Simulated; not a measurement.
# CaHBr (layers cut from the bulk crystal): band gap by G0W0 on PBEsol, part 2 of 2

Wanted: the fundamental gap of CaHBr (layers cut from the bulk crystal) with a many-body correction, and what it costs.

PBEsol, then G0W0 on it, plane waves, PAW. Known limits of the many-body steps: not at the basis limit; coarse mesh for a sheet; no spin-orbit coupling.

So far: Set-up; Relaxing the structure.

### Step 3. Bands along the symmetry lines

Levels along a band path, at the cheap level, show where the edges lie and whether the meshes to come will hold them.

This step: DFT, PBEsol, plane waves, PAW; PAW set soft_1.

The cell differs from the one that the last finished run ended in (c 37.600 → 33.700 Å).

Input file input.yaml:

```yaml
crystal:
  lattice:
    - [3.7297244495, 0.0, 0.0]
    - [0.0, 3.7297244495, 0.0]
    - [0.0, 0.0, 33.7]
  atoms:
    - { symbol: Br, position: [0.0, 0.5, 0.4221860455] }
    - { symbol: Ca, position: [0.5, 0.0, 0.4621029006] }
    - { symbol: H, position: [0.5, 0.5, 0.5] }
    - { symbol: H, position: [0.0, 0.0, 0.5] }
    - { symbol: Ca, position: [0.0, 0.5, 0.5378970994] }
    - { symbol: Br, position: [0.5, 0.0, 0.5778139545] }
  periodic: [true, true, false]
kpoints:
  mp_grid: { grid: [6, 6, 1] }
  band_path:
    path: [[0, 0, 0], [0.5, 0, 0], [0.5, 0.5, 0], [0, 0.5, 0], [0, 0, 0]]
    npoints: 10
hamiltonian:
  xc: pbesol
  pseudopotentials: { kind: paw, paw: { folder: soft_1 }, xc_functional: pbe }
scf:
  occupations: { method: fermi_dirac, width: 0.02 }
  n_extra_bands: 6
output:
  eigenvalues: true
  forces: true
  stress: true
  write_density: true
  write_potential: true
  elf: true
  volumetric_format: npy
```

Started as:

```bash
$ dft run input.yaml --threads 2 --pin off --max-ram 92160MiB --backend cuda --events-out ev --progress --plain --runs-dir out --devices 1 --max-vram 13GiB
```

Numbers of over 12 decimals in the logs are rounded to 6 here.

The program printed:

```text
[...]
GPUs: using 1 of 1 available (devices: 1).
[...]
GPU FFT provider: cuFFT
GPU libraries: cuBLAS 13.8.2, cuFFT 12.4.0, cuSOLVER 12.3.4
Crystal: 6 atoms, lattice volume = 468.795 Å³
Basis set: ecut = 420 eV, 9161 PW (Γ), exchange–correlation on 50×50×480 points (8 copies of the dense FFT grid, shifted against one another)
Bands: 24, of which v1, the nominal top of the filled ones, is band 18 counted from 1 (17 counted from 0)
Symmetry: 16 space group operations
[...]
k-points: 10 of 36
[...]
GPU buffer pool allocated for 150000 grid points (all kernels)
[...]
SCF iter   1: F=—  HF=-9101.199070 eV  |F-HF|=—  |Δ(HF+E_count)|=         —  Δρ=2.14e-2  dr2=4.48e0  ethr=3.10e-3  ⟨swp⟩=25.1  Hψ=3241  notcnv=0
[...]
SCF iter   8: F=-9099.907074 eV  HF=-9099.907074 eV  |F-HF|=8.87e-9  |Δ(HF+E_count)|=   7.73e-7  Δρ=1.79e-6  dr2=1.66e-8  ethr=2.78e-10  ⟨swp⟩=26.9  Hψ=2869  notcnv=0
SCF 1 converged in 8 iterations: F = -9099.907074 eV  dr2 = 1.66e-8
[...]
NSCF: frozen V_eff on 41 k-points
SCF converged after 8 iterations
Free energy (F): -9099.907074 eV
[...]
Internal energy: -9099.907074 eV  (E = F + TS)
E sigma→0 (E₀):  -9099.907074 eV
Fermi energy:    -4.727496 eV
[...]
--- Forces (eV/Å), atoms counted from 1 ---
  atom   1  Br    -0.00000000     0.00000000    -0.05743869
  atom   2  Ca    -0.00000000    -0.00000000    -0.04337727
  atom   3  H      0.00000000     0.00000000    -0.00000000
  atom   4  H      0.00000000     0.00000000     0.00000000
  atom   5  Ca    -0.00000000     0.00000000     0.04337727
  atom   6  Br    -0.00000000     0.00000000     0.05743869
  max |Σ_I F_I| component: 6.94e-18 eV/Å
--- 2D stress c σ (N/m, compression-positive) ---
        1.115630       0.000000       0.000000
        0.000000       1.115630       0.000000
        0.000000       0.000000       0.000000
  P = ½ c Tr σ = 1.1156 N/m
--- Band table (eV; the first three rows and the last of 10) ---
  k-point 0: bands = [... 14 lower, -7.5239, -7.5239, -7.2863, -6.7739, -2.6972, -1.9634 (-1.9634°), -1.3212, -1.1285, ... 2 higher]
  k-point 1: bands = [... 14 lower, -7.5328, -7.5125, -7.1388, -6.7977, -2.2916, -1.9247, -1.5805 (-1.5805°), -1.3129 (-1.3129°), ... 2 higher]
  k-point 2: bands = [... 14 lower, -7.5194, -7.4995, -7.1389, -7.1349, -2.1466, -1.9413, -1.3954, -0.9662, ... 2 higher]
  k-point 9: bands = [... 14 lower, -8.1686, -8.1686, -7.6924, -7.6924, -2.1716, -2.1716, -0.4720, -0.4720, ... 2 higher]
  ° read free of the cell's end (the report's vacuum.weakly_bound_levels)
```

It took 7.5 s on 1 × NVIDIA H100 80GB HBM3 (shared by 6 runs) with 2 threads of AMD EPYC 7R13 (Zen 3), shared host; peak memory 1.1 GiB; 7.7 s of CPU time.

This step gave:

* filled bands: 18
* gap: 4.062 eV
* valence top at: k = (0.100, 0.000, 0.000)
* conduction bottom at: Γ
* least direct gap: 4.077 eV
* cell height: 33.7 Å
* thickness between outer atoms: 5.245 Å
* ionisation potential (top face): 6.759 eV
* electron affinity (top face): 2.697 eV

The gap is indirect, with the least direct gap 0.014 eV higher.

Electronic bands along the path, in eV, zero at the top of the highest nominally filled band:

```tsv
point	band 15	band 16	band 17	band 18	band 19	band 20	band 21	band 22
Γ	-0.76	-0.76	-0.53	-0.01	4.06	4.80	5.44	5.63
X	-0.75	-0.75	-0.51	-0.51	4.68	4.68	5.78	5.78
S	-1.41	-1.41	-0.93	-0.93	4.59	4.59	6.29	6.29
Y	-0.75	-0.75	-0.51	-0.51	4.68	4.68	5.78	5.78
Γ	-0.76	-0.76	-0.53	-0.01	4.06	4.80	5.44	5.63
```

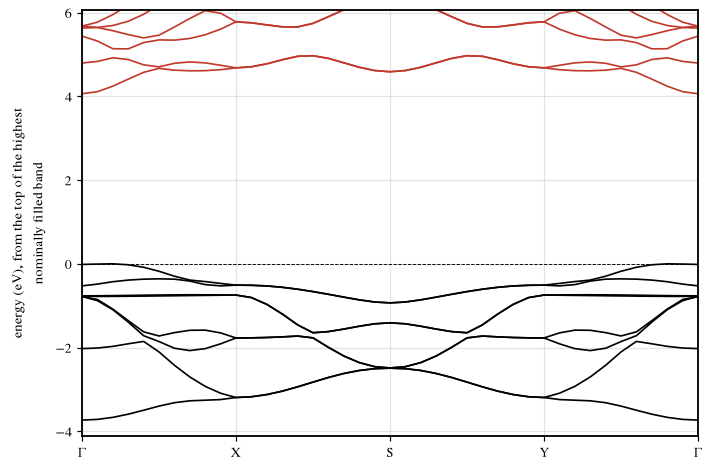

Electronic bands along the path; lines of filled and empty bands in two colours.

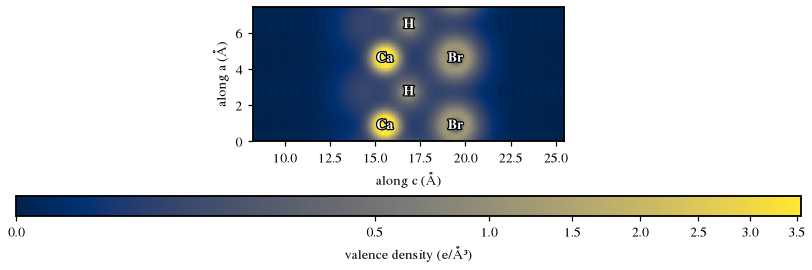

Valence density in the ca plane at fractional y = 0.000, with atoms of Ca and H and Br within 0.2 Å of it. It is the smooth field of the valence electrons, not physical close to the nuclei. The map starts off the cell's origin, so that atoms lie inside it. The colour scale is stretched toward low values. The far vacuum is left out of the map.

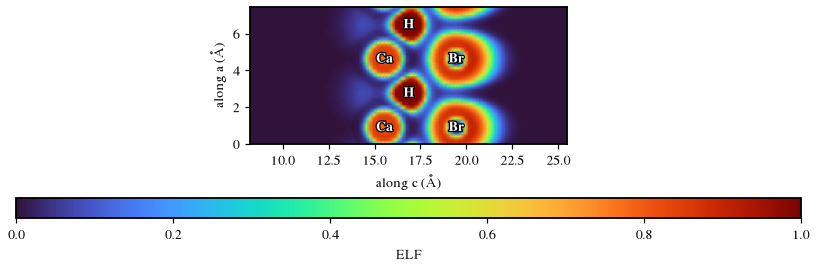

ELF in the ca plane at fractional y = 0.000, with atoms of Ca and H and Br within 0.2 Å of it. It is the smooth field of the valence electrons, not physical close to the nuclei. The map starts off the cell's origin, so that atoms lie inside it. The far vacuum is left out of the map.

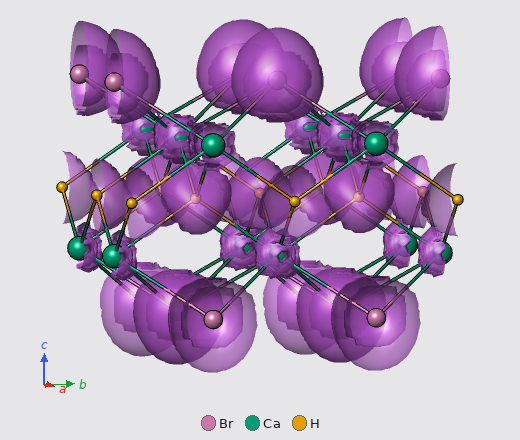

Surface of ELF = 0.85. 2×2×1 cells are drawn.

### Step 4. One-shot GW

Now the one-shot GW correction: screening in the RPA, then the self-energy of the levels asked for. This step takes PAW set soft_1 files.

This step: G0W0 on PBEsol, plane waves, PAW; PAW set soft_1.

input.yaml, the sections that differ from step 3:

```yaml
kpoints:
  mp_grid: { grid: [6, 6, 1] }
scf:
  occupations: { method: fixed }
  convergence: { dr2_threshold: 1.0e-10 }
gw:
  n_empty_bands: 557
  ecut_chi: 65.0
  qp_bands: [v2, c2]
  qp_kpoints: band_edges
  screening: { model: contour_deformation }
# crystal, hamiltonian: as in step 3
# output: removed
```

The program printed:

```text
GPUs: using 1 of 1 available (devices: 1).
[...]
GPU FFT provider: cuFFT
GPU libraries: cuBLAS 13.8.2, cuFFT 12.4.0, cuSOLVER 12.3.4
Crystal: 6 atoms, lattice volume = 468.795 Å³
Basis set: ecut = 420 eV, 9161 PW (Γ)
Bands: 24, of which v1, the nominal top of the filled ones, is band 18 counted from 1 (17 counted from 0)
Symmetry: 16 space group operations
[...]
k-points: 10 of 36
[...]
GPU buffer pool allocated for 150000 grid points (all kernels)
[...]
SCF iter   1: F=—  HF=-9101.198774 eV  |F-HF|=—  |Δ(HF+E_count)|=         —  Δρ=2.15e-2  dr2=4.44e0  ethr=3.10e-3  ⟨swp⟩=10.1  Hψ=2180  notcnv=0  defer=44
[...]
SCF iter  11: F=-9099.907098 eV  HF=-9099.907098 eV  |F-HF|=2.00e-11  |Δ(HF+E_count)|=  8.73e-11  Δρ=5.28e-8  dr2=1.38e-11  ethr=1.00e-12  ⟨swp⟩=34.2  Hψ=2738  notcnv=0
SCF 1 converged in 11 iterations: F = -9099.907098 eV  dr2 = 1.38e-11
[...]
NSCF: frozen V_eff on 10 k-points, pencils in batches of 32, up to order 96
the band table was solved once the SCF had ended and its energy, with any forces and stress, was formed, with the checks that follow a solve (1665 applications of the Hamiltonian). They found nothing against the state; the energy, forces and stress were not computed again (output.eigenvalues in the input reference)
[...]
G₀W₀ screening: q 1/10
[... further progress lines ...]
SCF converged after 11 iterations
Free energy (F): -9099.907098 eV
[...]
Internal energy: -9099.907098 eV  (E = F + TS)
E sigma→0 (E₀):  -9099.907098 eV
Fermi energy:    -6.773837 eV
[...]
--- Band table (eV; the first three rows and the last of 10) ---
  k-point 0: bands = [... 14 lower, -7.5237, -7.5237, -7.2861, -6.7738, -2.6971, -1.9632 (-1.9632°), -1.3210, -1.1282, ... 2 higher]
  k-point 1: bands = [... 14 lower, -7.5327, -7.5123, -7.1386, -6.7976, -2.2915, -1.9246, -1.5803 (-1.5803°), -1.3129 (-1.3129°), ... 2 higher]
  k-point 2: bands = [... 14 lower, -7.5192, -7.4993, -7.1387, -7.1348, -2.1465, -1.9412, -1.3953, -0.9661, ... 2 higher]
  k-point 9: bands = [... 14 lower, -8.1685, -8.1685, -7.6923, -7.6923, -2.1714, -2.1714, -0.4719, -0.4719, ... 2 higher]
  ° read free of the cell's end (the report's vacuum.weakly_bound_levels)
--- G₀W₀: contour deformation, 6 samples at zero and on the imaginary axis and 1 off it, 36 q-points, 557 empty bands' worth ---
  eigenvalues of the whole cell's RPA ε∞ on this k-mesh (on a slab, of 1 + 4πα/V) = 1.1748, 1.6725, 1.6725; static W/v taken at q = 0 is 0.721271
  bands read: the sum over 575 bands ends inside a degenerate multiplet in 5 slots, whose members it reads at an even weight; the widest, k=0: bands 575 to 576 (counted from 1) at 1/2 each
  gw.qp_kpoints: band_edges: 10 of 10 stored k-points solved, in 2 passes; an edge of the gap read off the rows below is read off those points alone
    ik  band        ε_KS         Σx   Σc(E_QP)       V_xc       Z   E_QP_lin       E_QP  E_QP is
     0    17     -7.2861   -17.7447     2.1733   -14.1374  0.7937    -8.7521    -8.7201  root
     0    18     -6.7738   -14.4740     1.5860   -11.7060  0.7931    -7.9727    -7.9558  root
     0    19     -2.6971    -6.7092    -3.9631   -12.4542  0.8170    -0.8733    -0.9151  root
     0    20     -1.9632    -5.9473    -3.3543   -10.6241  0.8348    -0.6194    -0.6407  root
     1    17     -7.1386   -18.1178     2.1752   -14.5294  0.7943    -8.5816    -8.5517  root
     1    18     -6.7976   -15.0835     1.7387   -12.1045  0.7928    -8.0570    -8.0378  root
     1    19     -2.2915    -6.9053    -4.0321   -12.7463  0.8142    -0.4365    -0.4826  root
     1    20     -1.9246    -7.0463    -4.1110   -13.0053  0.8097    -0.0240    -0.0767  root
     2    17     -7.1387   -17.9932     2.1802   -14.4139  0.7927    -8.5672    -8.5379  root
     2    18     -7.1348   -15.6083     1.9912   -12.2804  0.7897    -8.4964    -8.4714  root
     2    19     -2.1465    -6.8901    -4.0949   -12.8262  0.8113    -0.2543    -0.3053  root
     2    20     -1.9412    -6.3738    -4.0912   -12.2438  0.8137    -0.1141    -0.1624  root
     3    17     -7.2686   -17.1571     2.1457   -13.6270  0.7902    -8.6819    -8.6530  root
     3    18     -7.2686   -17.1571     2.1457   -13.6270  0.7902    -8.6819    -8.6530  root
     3    19     -2.0782    -6.3675    -4.1442   -12.3274  0.8122    -0.2118    -0.2624  root
     3    20     -2.0782    -6.3675    -4.1442   -12.3274  0.8122    -0.2118    -0.2624  root
     4    17     -7.0799   -18.2537     2.1667   -14.6925  0.7943    -8.5030    -8.4744  root
     4    18     -6.8790   -15.3170     1.8328   -12.2153  0.7915    -8.1688    -8.1479  root
     4    19     -1.9597    -7.0477    -4.0932   -12.9942  0.8106    -0.0544    -0.1063  root
     4    20     -1.7801    -7.4249    -4.2562   -13.6202  0.8065     0.2180     0.1590  root
     5    17     -7.2127   -15.5934     2.0404   -12.2123  0.7879    -8.5789    -8.5534  root
     5    18     -7.1668   -17.9909     2.1639   -14.4488  0.7920    -8.5734    -8.5450  root
     5    19     -1.9175    -7.1175    -4.1339   -13.0945  0.8088    -0.0218    -0.0744  root
     5    20     -1.7423    -6.2497    -4.1666   -12.2201  0.8120     0.1130     0.0615  root
     6    17     -7.3338   -17.1079     2.1534   -13.5823  0.7888    -8.7347    -8.7060  root
     6    18     -7.3338   -17.1079     2.1534   -13.5823  0.7888    -8.7347    -8.7060  root
     6    19     -1.8534    -6.4181    -4.1851   -12.4084  0.8101     0.0033    -0.0482  root
     6    20     -1.8534    -6.4181    -4.1851   -12.4084  0.8101     0.0033    -0.0482  root
     7    17     -7.4354   -15.5268     2.1923   -11.9577  0.7838    -8.8406    -8.8121  root
     7    18     -7.3431   -17.5813     2.1784   -14.0344  0.7889    -8.7405    -8.7117  root
     7    19     -1.8593    -7.0468    -3.9535   -12.6703  0.8121    -0.1490    -0.1892  root
     7    20     -1.8442    -6.2903    -4.0489   -12.0360  0.8140    -0.1042    -0.1475  root
     8    17     -7.5323   -16.5786     2.2351   -12.9593  0.7846    -8.9467    -8.9165  root
     8    18     -7.5323   -16.5786     2.2351   -12.9593  0.7846    -8.9467    -8.9165  root
     8    19     -1.9207    -6.6352    -3.9465   -12.1836  0.8140    -0.2816    -0.3189  root
     8    20     -1.9207    -6.6352    -3.9465   -12.1836  0.8140    -0.2816    -0.3189  root
     9    17     -7.6923   -15.7049     2.3622   -11.9218  0.7801    -9.1453    -9.1133  root
     9    18     -7.6923   -15.7049     2.3622   -11.9218  0.7801    -9.1453    -9.1133  root
     9    19     -2.1714    -6.4862    -3.7478   -11.6862  0.8196    -0.6915    -0.7192  root
     9    20     -2.1714    -6.4862    -3.7478   -11.6862  0.8196    -0.6915    -0.7192  root
```

The job ended after 67 s (1 × NVIDIA H100 80GB HBM3 (shared by 6 runs) with 2 threads; peak memory 2.6 GiB).

This step gave:

```
bands summed                                 : 575
plane waves in the screening matrix          : 609
q-points in the mesh                         : 36
G0W0 gap on the mesh                         : 7.041 eV
k of the valence top                         : 0, 0, 0
k of the conduction bottom                   : 0, 0, 0
starting gap on the mesh                     : 4.077 eV
Z at the valence top                         : 0.7931
Z at the conduction bottom                   : 0.8170
least direct G0W0 gap on the computed points : 7.041 eV
```

The gap on the mesh goes from 4.08 eV to 7.04 eV, a correction of +2.96 eV. Between the two edge states, bare exchange in place of the xc potential would open the gap by 8.51 eV, and correlation takes back 5.55 eV.

Limits: finite bands, cutoff and mesh; coarse mesh for a sheet; no spin-orbit coupling. v1 is the top filled band, c1 the lowest empty one. The levels before and after the correction (eV, zero at the valence-band top of each column):

```tsv
	conduction bottom	valence top
Kohn-Sham	4.08	0.00
G0W0	7.04	0.00
```

```tsv
	level	occupation	energy (eV)
Kohn-Sham	Γ v2	2	-0.512
Kohn-Sham	Γ v1	2	0.000
Kohn-Sham	Γ c1	0	4.077
Kohn-Sham	Γ c2	0	4.811
G0W0	Γ v2	2	-0.764
G0W0	Γ v1	2	0.000
G0W0	Γ c1	0	7.041
G0W0	Γ c2	0	7.315
```

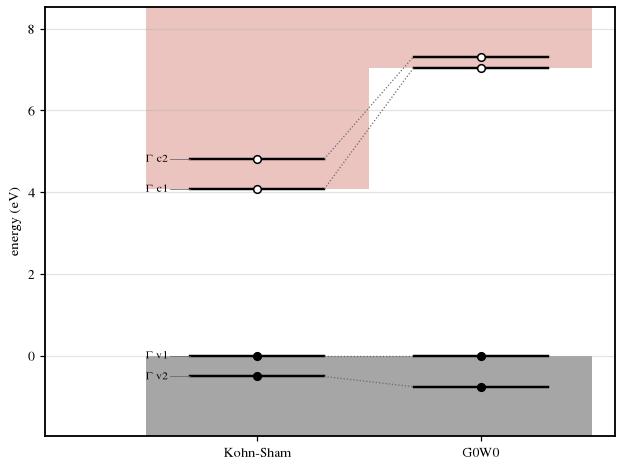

Levels before and after the correction. Shaded: valence and conduction bands. Filled marks are occupied levels, open marks empty ones.

The parts of the quasiparticle energy at the two band edges (eV; QP = start + Σx + Σc − Vxc):

```tsv
run	edge	start	Σx	Σc	Vxc	Z	QP
G0W0	valence top	-6.77	-14.47	1.59	-11.71	0.79	-7.96
G0W0	conduction bottom	-2.70	-6.71	-3.96	-12.45	0.82	-0.92
```

The mesh misses an edge: the PBEsol gap is 4.08 eV on it and 4.06 eV over path and its own mesh together. Taking the shift of +2.96 eV as rigid gives 7.03 eV for the zone.

### Step 5. What spin-orbit coupling does to the gap

The many-body steps leave out spin-orbit coupling, so its effect is taken from a two-component run, with twice the bands.

This step: DFT, PBEsol with spin-orbit coupling, plane waves, PAW; PAW set soft_1.

Input file input.yaml:

```yaml
crystal:
  lattice:
    - [3.7297244495, 0.0, 0.0]
    - [0.0, 3.7297244495, 0.0]
    - [0.0, 0.0, 33.7]
  atoms:
    - { symbol: Br, position: [0.0, 0.5, 0.4221860455] }
    - { symbol: Ca, position: [0.5, 0.0, 0.4621029006] }
    - { symbol: H, position: [0.5, 0.5, 0.5] }
    - { symbol: H, position: [0.0, 0.0, 0.5] }
    - { symbol: Ca, position: [0.0, 0.5, 0.5378970994] }
    - { symbol: Br, position: [0.5, 0.0, 0.5778139545] }
  periodic: [true, true, false]
kpoints:
  mp_grid: { grid: [6, 6, 1] }
  band_path:
    path:
      - [0.0, 0.0, 0.0]
      - [0.5, 0.0, 0.0]
      - [0.5, 0.5, 0.0]
      - [0.0, 0.5, 0.0]
      - [0.1, 0.0, 0.0]
    npoints: 1
hamiltonian:
  xc: pbesol
  pseudopotentials: { kind: paw_fr, paw: { folder: soft_1 }, xc_functional: pbe }
scf:
  occupations: { method: fixed }
  n_extra_bands: 12
magnetization:
  noncollinear: true
  spin_orbit: true
output:
  eigenvalues: true
  forces: true
  stress: true
```

The program printed:

```text
[...]
GPUs: using 1 of 1 available (devices: 1).
[...]
non-collinear run that drives no moment, with spin-orbit: no starting moment large enough to seed its density (crystal.atoms[].spin), no starting occupations that ask for one, no magnetisation constraint and no magnetic field, so the semilocal B_xc is pinned to zero
[...]
GPU FFT provider: cuFFT
GPU libraries: cuBLAS 13.8.2, cuFFT 12.4.0, cuSOLVER 12.3.4
Crystal: 6 atoms, lattice volume = 468.795 Å³
Basis set: ecut = 420 eV, 9161 PW (Γ), exchange–correlation on 50×50×480 points (8 copies of the dense FFT grid, shifted against one another)
Bands: 48, of which v1, the nominal top of the filled ones, is band 36 counted from 1 (35 counted from 0)
Symmetry: 16 space group operations + 16 with time reversal
[...]
k-points: 10 of 36
Projection manifold: j_resolved (fully-relativistic pseudo-atomic orbitals)
[...]
GPU buffer pool allocated for 150000 grid points (all kernels)
[...]
SCF iter   1: F=—  HF=-9101.971052 eV  |F-HF|=—  |Δ(HF+E_count)|=         —  Δρ=2.15e-2  dr2=4.45e0  dr2_m=0.00e0 (ungated)  ethr=3.10e-3  |M|=0.00e0 ∫|m|=0.00e0 μB  |m|>n=0.0e0 m-floor=0.0e0 τ_xc=0.0e0  β_m=0.30  ⟨swp⟩=13.4  Hψ=1668  notcnv=0  defer=90
[...]
spin=Noncollinear: Resta preconditioning applied to the charge; magnetization (m_x, m_y, m_z) channels mix plain (no charge-response kernel on spin).
[...]
site 1: m = (+0.0000, +0.0000, +0.0000) μB, |m| = 0.0000 μB  (R = 0.93 Å)
  site 2: m = (+0.0000, +0.0000, +0.0000) μB, |m| = 0.0000 μB  (R = 0.93 Å)
  site 3: m = (+0.0000, +0.0000, +0.0000) μB, |m| = 0.0000 μB  (R = 0.93 Å)
  site 4: m = (+0.0000, +0.0000, +0.0000) μB, |m| = 0.0000 μB  (R = 0.93 Å)
  site 5: m = (+0.0000, +0.0000, +0.0000) μB, |m| = 0.0000 μB  (R = 1.22 Å)
Free energy (F): -9100.678473 eV
[...]
Internal energy: -9100.678473 eV  (E = F + TS)
E sigma→0 (E₀):  -9100.678473 eV
Fermi energy:    -6.772325 eV
[...]
--- Forces (eV/Å), atoms counted from 1 ---
  atom   1  Br     0.00000000     0.00000000    -0.05882823
  atom   2  Ca     0.00000000     0.00000000    -0.04203744
  atom   3  H      0.00000000     0.00000000     0.00000000
  atom   4  H      0.00000000     0.00000000    -0.00000000
  atom   5  Ca     0.00000000     0.00000000     0.04203744
  atom   6  Br     0.00000000     0.00000000     0.05882823
  max |Σ_I F_I| component: 6.94e-18 eV/Å
--- 2D stress c σ (N/m, compression-positive) ---
        1.120690       0.000000       0.000000
        0.000000       1.120690       0.000000
        0.000000       0.000000       0.000000
  P = ½ c Tr σ = 1.1207 N/m
--- Band table (eV; the first three rows and the last of 10) ---
  k-point 0: bands = [... 32 lower, -7.2066, -7.2066, -6.7723, -6.7723, -2.6958, -2.6958, -1.9617 (-1.9617°), -1.9617 (-1.9617°), ... 8 higher]
  k-point 1: bands = [... 32 lower, -7.0888, -7.0888, -6.7912, -6.7912, -2.2904, -2.2904, -1.9228, -1.9228, ... 8 higher]
  k-point 2: bands = [... 32 lower, -7.1276, -7.1276, -7.0860, -7.0860, -2.1452, -2.1452, -1.9399, -1.9399, ... 8 higher]
  k-point 9: bands = [... 32 lower, -7.6899, -7.6899, -7.6899, -7.6899, -2.1707, -2.1707, -2.1707, -2.1707, ... 8 higher]
  ° read free of the cell's end (the report's vacuum.weakly_bound_levels)
[key lines of the parts left out:]
SCF converged after 9 iterations
Magnetization: |M| = 0.0000 μB,  M = (+0.0000, +0.0000, +0.0000) μB
```

Run time: 7.7 s. Hardware: 1 × NVIDIA H100 80GB HBM3 (shared by 6 runs) with 2 threads; peak memory 1.1 GiB.

Numbers from this step:

- gap: 4.059 eV
- valence top at: k = (0.100, 0.000, 0.000)
- conduction bottom at: Γ
- least direct gap: 4.077 eV
- cell height: 33.7 Å
- thickness between outer atoms: 5.245 Å
- ionisation potential (top face): 6.754 eV
- electron affinity (top face): 2.696 eV

The gap is that of PBEsol.

With spin-orbit coupling the PBEsol gap goes from 4.062 eV to 4.059 eV, a change of −0.004 eV, read at the same corners and edge points and on the mesh. Added to the G0W0 gap, 7.026 eV (7.041 eV on the mesh, less 0.014 eV for edges off it), it gives 7.023 eV.

### Step 6. What came out

| Quantity | Value |
| --- | --- |
| PBEsol gap | 4.06 eV, indirect (only 14 meV under the direct gap) |
| G0W0 gap on the mesh | 7.04 eV, from k = Γ to k = Γ |
| G0W0 gap over the zone (rigid shift) | 7.03 eV |
| with the spin-orbit change | 7.02 eV |
| GW settings | 6×6×1 mesh, 557 empty bands, screening to 65 eV, PAW set soft_1 files |
| known limits | not at the basis limit; coarse mesh for a sheet |

What this shows: The correction moves the gap on the mesh from 4.08 eV to 7.04 eV (+2.96 eV): the valence edge shifts by −1.18 eV and the conduction edge by +1.78 eV on the run's own scale; in a sheet such absolute shifts are far from their band limit. Z is 0.79 and 0.82 at the edges, as usual for well-defined quasiparticles. The GW step took 67 s, about 9.0 times the 7.5 s of the PBEsol step. The run is at finite bands, cutoff and mesh; with a second rung (247 bands and 36 eV gave 6.98 eV, 575 bands and 65 eV 7.04 eV), a line in one over the bands estimates the limit at 7.08 eV on this mesh. The mesh in the plane is coarse for a sheet; gap and any exciton binding can still move on denser ones.

[Paths, hosts, dates, memory and timing lines, banners, echoed tables and standing remarks are left out of the program output.]

[Logs are printed without paths, hosts, clocks, repeated set-up lines and the standing remarks that a program may print on its own settings, such as how far it seeks lower states.]

[Runs of the session that timed out or met a known fault of the program may be left out.]

[Cells called generated may have been cut or substituted from an entry of the Crystallography Open Database or the Materials Project.]

[Hosts, paths, dates, database ids (printed as entryN), source tags and the programs' standing remarks are cut or masked in the printed files.]
